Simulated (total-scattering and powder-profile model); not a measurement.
# Ripples and resolution in the pair distribution function of NaVF₃

NaVF₃ in the cubic space group Pm3̄m; a = 4.168 Å (computed by DFT). G(r) was computed from the structure for neutrons, with the data cut at Q = 12, 16 and 30 Å⁻¹.

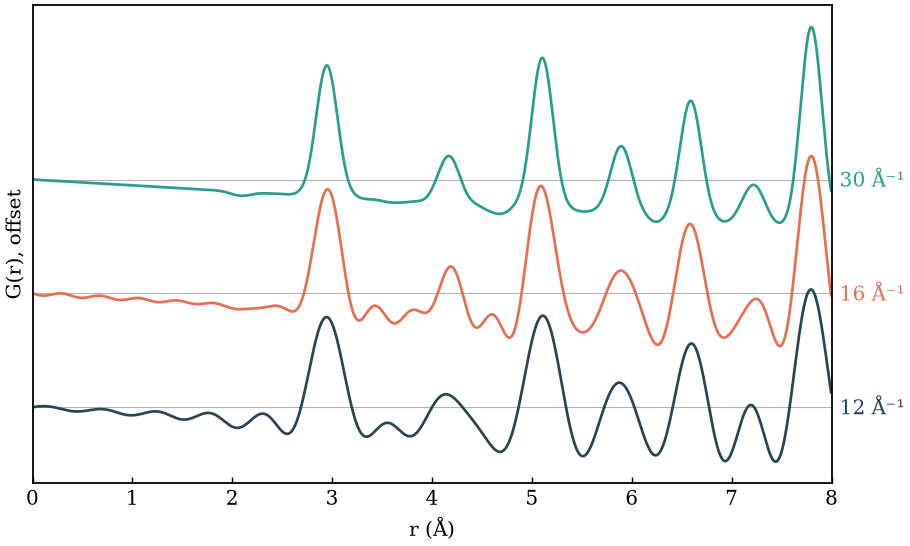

Two distances can be told apart only if they differ by about π/Q_max, which is 0.26 Å at 12 Å⁻¹ and 0.10 Å at 30 Å⁻¹. Thermal motion sets another limit: the pairs at the first distance alone give a peak about 0.23 Å wide, however far the data go. The cut also leaves ripples around every peak, with a period of about 2π/Q_max, 0.52 Å in the lowest curve. They are no distances, though they look like small peaks. The structure is taken as given: this run doesn't tell whether it is the form that the compound takes at room conditions.
